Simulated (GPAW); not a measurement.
# Ag L₃ edge of the forms of AgI

How far does the Ag L₃ near-edge structure depend on which form of AgI is probed?

Each spectrum comes from a core-hole supercell calculation (GPAW, LDA, full core hole (charged cell), supercells with 7.4 to 7.9 Å between holes, Gaussian full width 2.4 eV up to 4 eV, rising linearly to 3.5 eV at 25 eV). Logs are left out.

The database entry behind the starting cell differs from later determinations by our own check (about 0.3 % short), so it need not match the best structure at ambient conditions.

### Step 1. The absorbers

| crystal | absorber's surroundings | first and strongest maxima up to 30 eV above its own zero, eV (height) |
| --- | --- | --- |
| AgI (Fm-3m) | 6 I at 3.03 Å (octahedral, site symmetry m-3m) | 6.6 eV (0.97), 13.6 eV (1.61) and 21.0 eV (1.86) |
| AgI (F-43m) | 4 I at 2.80 Å (tetrahedral, site symmetry -43m) | 10.6 eV (1.24), 17.6 eV (1.66), 22.4 eV (1.49) and 26.8 eV (1.32) |

Volume per atom: 27.91 Å³ (Fm-3m) and 33.90 Å³ (F-43m).

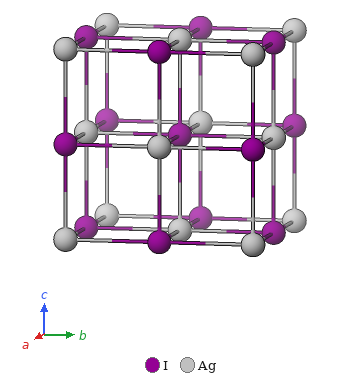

AgI (Fm-3m) (iodine purple, silver light grey). Some periodic images of atoms are drawn too.

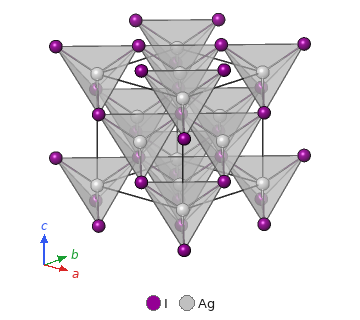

AgI (F-43m) (iodine purple, silver light grey). Some periodic images of atoms are drawn too.

### Step 2. The spectra

Energy from each crystal's own zero; each curve has a mean of 1 over its first 20 eV:

| E (eV) | AgI Fm-3m | AgI F-43m |
| --- | --- | --- |
| -2.0 | 0.01 | 0.00 |
| -0.5 | 0.05 | 0.04 |
| 1.0 | 0.18 | 0.22 |
| 2.5 | 0.31 | 0.50 |
| 4.0 | 0.33 | 0.70 |
| 5.5 | 0.81 | 0.75 |
| 7.0 | 0.94 | 0.84 |
| 8.5 | 0.87 | 0.99 |
| 10.0 | 1.03 | 1.21 |
| 11.5 | 1.22 | 1.19 |
| 13.0 | 1.57 | 1.06 |
| 14.5 | 1.50 | 1.11 |
| 16.0 | 1.37 | 1.38 |
| 17.5 | 1.35 | 1.65 |
| 19.0 | 1.52 | 1.47 |
| 20.5 | 1.83 | 1.34 |
| 22.0 | 1.78 | 1.49 |
| 23.5 | 1.60 | 1.40 |
| 25.0 | 1.54 | 1.28 |
| 26.5 | 1.47 | 1.32 |
| 28.0 | 1.28 | 1.28 |
| 29.5 | 1.20 | 1.16 |
| 31.0 | 1.25 | 1.19 |

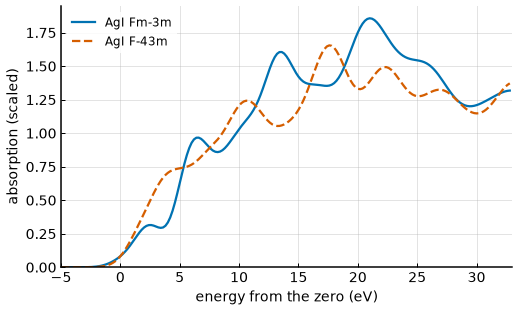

The Ag L₃ edges.

### Step 3. Reading

After the best relative shift (up to 4 eV allowed) the shapes differ by 19 % r.m.s. (of the curve's own r.m.s. level). Between 0 and 30 eV on the axis shown, they part most near 13.4 eV, where AgI (Fm-3m) is higher by 0.6. The computed edges of the forms differ. How much of a difference is left by the finite cells wasn't tested for these crystals. At an L edge the dipole rule selects empty d and s states; the absorber's d shell is nominally full, so the onset shows only d character mixed into the empty bands.

Only the L₃ part is meant: spin–orbit coupling of the core level isn't computed and the L₂ copy isn't added. The script folds with a Gaussian, whereas the core hole's own line is a Lorentzian, so the onset is too steep and the first peak too high. Lifetime broadening is put in by hand, and intensities beyond about 20 eV depend on it. Meshes are coarse enough for small ripples in AgI (Fm-3m) and AgI (F-43m). The structures are entries of the Crystallography Open Database, used as given.

Measured cost of this study's runs, whether or not they are used above (GPAW, LDA, AgI, cutoff 430 eV), all on 4 MPI ranks of Arm Neoverse V2, shared host:

| run | atoms | k-mesh | spectrum's k-mesh | empty bands | core hole | runs | wall time |
| --- | --- | --- | --- | --- | --- | --- | --- |
| SCF | 2 | 7×7×7 | – | – | – | 2 | 5.5 to 6.4 s each |
| SCF | 12 | 2×2×2 | – | – | – | 2 | 23 to 31 s each |
| core-level spectrum | 12 | 2×2×2 | 2×2×2 | 244 | FCH | 1 | 3.6 min |
| core-level spectrum | 12 | 2×2×2 | 2×2×2 | 202 | FCH | 1 | 2.5 min |

[Hosts, paths, dates, database ids (printed as entryN), source tags and the programs' standing remarks are cut or masked in the printed files.]
